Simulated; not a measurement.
MgW: single-point calculation

MgW (4 atoms in the cell), computed with DFT, r2SCAN, plane waves, PAW, no spin polarisation.

The structure derives from an entry of the Crystallography Open Database. Figures and captions count atoms from 1; the log counts them from 0 in places.

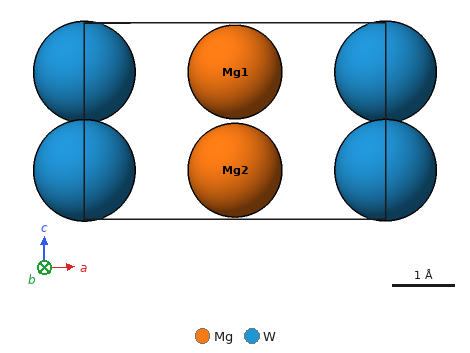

**Figure 1.** The input geometry (spheres-only view of the cell of the calculation, along the b axis; atoms are numbered from 1 in the order of the input). An atom can appear more than once, as a periodic image.

**Results in brief**

```csv
quantity,value
outcome,converged
space group (tolerance 0.01 Å),Pmma (51)
electrons treated,48
free energy,−24642.7500 eV
Fermi energy,5.720 eV
pressure,−0.58 GPa
largest force (length of the vector),0.004 eV/Å
hardware,"4 threads of Arm Neoverse V1, 24 GiB of memory available, shared host"
wall time,18 s (CPU time 70 s)
peak memory,0.91 GiB
```

**Notes**

Settings chosen away from the usual ones: scf.initial_density.chi_scale = 0.1. Spin–orbit coupling is left out, which matters for W.

**Input file**
```yaml
crystal:
  lattice:
    - [4.8869636733, 0.0, 0.0184460175]
    - [0.0, 8.3653668921, 0.0]
    - [-0.0102016282, 0.0, 3.1877998977]
  atoms:
    - { symbol: Mg, position: [0.5, 0.1557845783, 0.75] }
    - { symbol: Mg, position: [0.5, 0.8442154217, 0.25] }
    - { symbol: W, position: [0.0, 0.89512643, 0.75] }
    - { symbol: W, position: [0.0, 0.10487357, 0.25] }
basis:
  ecutwfc: 500
  ecutrho_ratio: 4
kpoints:
  mp_grid: { grid: [8, 6, 8] }
hamiltonian:
  xc: r2scan
scf:
  occupations: { method: gaussian, width: 0.05 }
  initial_density: { chi_scale: 0.1 }
output:
  forces: true
  stress: true
```

Launched with:
```bash
dft run input.yaml --threads 4 --pin off --max-ram 9216MiB --backend cpu --events-out ev --progress --plain --runs-dir out
```

**The program's output**
```
Engine: dft, aarch64-unknown-linux-gnu
Pseudopotentials: kind: paw
Pseudopotential: Mg, paw, valence charge 10, recommended cutoff 500 eV (meta_gga), Mg.paw
Pseudopotential: W, paw, valence charge 14, recommended cutoff 500 eV (meta_gga), W.paw
Functional definition: r2SCAN
  parameter k0 = 0.174
  parameter k1 = 0.065
  parameter a1 = 4.9479
  exchange = r2scan_x(k0 = k0, k1 = k1, a1 = a1)
  correlation = r2scan_c
Crystal: 4 atoms, lattice volume = 130.323 Å³
Basis set: ecut = 500 eV, 3309 PW (Γ), exchange–correlation on 144×256×96 points (64 copies of the dense FFT grid, shifted against one another)
Bands: 28, of which v1, the nominal top of the filled ones, is band 24 counted from 1 (23 counted from 0)
Symmetry: 4 space group operations
Space group: P2/c (ITA 13), of the structure as read, at distance tolerance 5.1e-5 Å
k-points: 136 of 384
Non-local potential: Mg, projectors of the file, l = 0: 3, l = 1: 2, l = 2: 1
Non-local potential: W, projectors of the file, l = 0: 3, l = 1: 2, l = 2: 2, l = 3: 1
PAW form: soft (Blöchl's): semilocal exchange-correlation on the pseudo side does not see the compensation charge
PAW frozen core: Mg, regenerated for the run's functional (the file was generated under x = pbe(κ = 0.804, μ = 0.2195149727645171), c = pbe(β = 0.06672455060314922))
PAW frozen core: W, regenerated for the run's functional (the file was generated under x = pbe(κ = 0.804, μ = 0.2195149727645171), c = pbe(β = 0.06672455060314922))
PAW one-centre angular grid: Mg, 302 points (default); XC on 224 Gauss nodes
PAW one-centre angular grid: W, 590 points (default); XC on 160 Gauss nodes
Initial density: superposition of atomic densities (chi_scale 0.1, normalization cell, long waves kept (reshape's long-wave potential 0.08 eV rms))
Initial wavefunctions: pseudopotential atomic-orbital guess
Functional: x = r2scan, c = r2scan; τ floored in thin density (d = 2e-4 eV/Å³)
SCF iter   1: F=—  HF=-24644.158244 eV  |F-HF|=—  |Δ(HF+E_count)|=         —  Δρ=5.17e-2  dr2=6.24e0  dr2_τ=7.65e-2  ethr=3.10e-3  ⟨swp⟩=7.5  Hψ=16116  notcnv=0
preconditioner: auto → LDOS  [metal: Δε(μ)=0.012 eV  Ē_g=4.417 eV  σ=0.050 eV  W_gap=0.13  n_scr=22 (ndim 8)  ℏωp=13.0 eV  f_vac=0.279  D(μ)=3.95/eV (n_scr^D=22)  β→1.0]
SCF iter   2: F=—  HF=-24642.933997 eV  |F-HF|=—  |Δ(HF+E_count)|=    1.22e0  Δρ=2.80e-2  dr2=1.80e0  dr2_τ=1.26e-1  ethr=3.10e-3  ⟨swp⟩=4.0  Hψ=10574  notcnv=0  defer=4
SCF iter   3: F=—  HF=-24642.751900 eV  |F-HF|=—  |Δ(HF+E_count)|=   1.82e-1  Δρ=6.61e-3  dr2=1.44e-1  dr2_τ=6.02e-3  ethr=3.10e-3  ⟨swp⟩=3.9  Hψ=9906  notcnv=0  defer=3
SCF iter   4: F=—  HF=-24642.747995 eV  |F-HF|=—  |Δ(HF+E_count)|=   3.91e-3  Δρ=2.56e-3  dr2=1.64e-2  dr2_τ=9.50e-4  ethr=3.00e-4  ⟨swp⟩=2.7  Hψ=6224  notcnv=0  defer=3
SCF iter   5: F=—  HF=-24642.749182 eV  |F-HF|=—  |Δ(HF+E_count)|=   1.19e-3  Δρ=7.25e-4  dr2=9.26e-4  dr2_τ=9.40e-5  ethr=3.43e-5  ⟨swp⟩=2.5  Hψ=6262  notcnv=0  defer=3
SCF iter   6: F=—  HF=-24642.749976 eV  |F-HF|=—  |Δ(HF+E_count)|=   7.95e-4  Δρ=2.01e-4  dr2=9.02e-5  dr2_τ=6.60e-6  ethr=1.93e-6  ⟨swp⟩=2.1  Hψ=5049  notcnv=0  defer=3
SCF iter   7: F=—  HF=-24642.750028 eV  |F-HF|=—  |Δ(HF+E_count)|=   5.21e-5  Δρ=4.78e-5  dr2=4.51e-6  dr2_τ=3.68e-7  ethr=1.88e-7  ⟨swp⟩=2.0  Hψ=5015  notcnv=0  defer=3
SCF iter   8: F=—  HF=-24642.750032 eV  |F-HF|=—  |Δ(HF+E_count)|=   3.36e-6  Δρ=1.22e-5  dr2=2.39e-7  dr2_τ=1.34e-8  ethr=9.39e-9  ⟨swp⟩=2.6  Hψ=7417  notcnv=0  defer=3
SCF iter   9: F=-24642.750032 eV  HF=-24642.750032 eV  |F-HF|=2.13e-9  |Δ(HF+E_count)|=   2.35e-7  Δρ=3.97e-6  dr2=2.68e-8  dr2_τ=2.36e-9  ethr=2.08e-10  ⟨swp⟩=5.1  Hψ=14782  notcnv=0
SCF 1 converged in 9 iterations: F = -24642.750032 eV  dr2 = 2.68e-8
  greatest PAW one-centre occupation: 1.000 electrons in one spin orbital (limit 2), on the Mg atom at site 1 (counted from 0), in its partial waves of l = 0
```

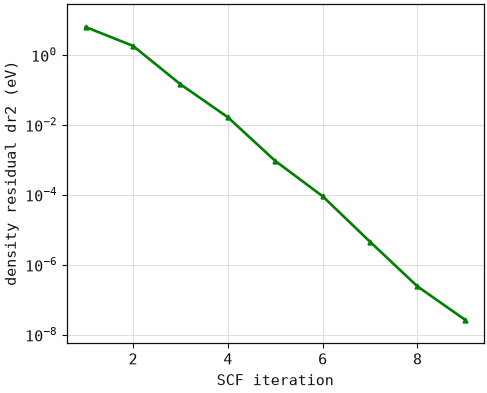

**Figure 2.** Convergence of the self-consistent field: density residual dr2 against the SCF iteration. The residual falls at every step.

```
SCF converged after 9 iterations
Free energy (F): -24642.750032 eV
Harris-Foulkes:  -24642.750032 eV  (|F-HF|=2.13e-9)
Internal energy: -24642.746854 eV  (E = F + TS)
E sigma→0 (E₀):  -24642.748443 eV
Entropy (-TS):   -0.003178 eV (-0.795 meV/atom)
Fermi energy:    5.720346 eV
--- Per-component energies (eV) ---
  E_band       = -1368.186303
  E_kinetic    = 1046.512893
  E_local      = -9744.066573  (includes V_loc(G=0)·N_el)
  E_nonlocal   = 201.826982
  E_hartree    = 4019.726692
  E_xc         = -546.002698
  E_vxc        = -590.800627  (∫ρ·V_xc dr)
  E_paw        = -17779.907919  (= ΣΔE_a)
  E_vpaw       = -353.670477  (= ΣTr[D̂ρ^β])
  E_aug_tail   = -0.000096  (compensation charges beyond the density's cutoff)
  E_vtau       = 32.571367  (kinetic-family band-sum trace: ∫τ·v_τ [+ j·A + Jᵃ·Aᵃ] dr)
  E_ewald      = -1839.607821
  E_core_change = -1.228314  (= ΣΔE_core)
  E_smearing   = -0.003178  (= −TS)
  E_closure    = 0.000000  (closes the sum)
  Σ components = -24642.750032   (vs F -24642.750032, Δ=0.00e0)
--- Forces (eV/Å), atoms counted from 1 ---
  atom   1  Mg     0.00000000    -0.00085853     0.00000000
  atom   2  Mg    -0.00000000     0.00085853    -0.00000000
  atom   3  W      0.00000000     0.00405099     0.00000000
  atom   4  W     -0.00000000    -0.00405099    -0.00000000
  max |Σ_I F_I| component: 0.00e0 eV/Å
--- Stress (GPa, compression-positive) ---
       -0.580761       0.000000      -0.029622
        0.000000      -0.577537      -0.000000
       -0.029622      -0.000000      -0.572232
  P = ⅓ Tr σ = -0.5768 GPa (-5.768 kbar)
```
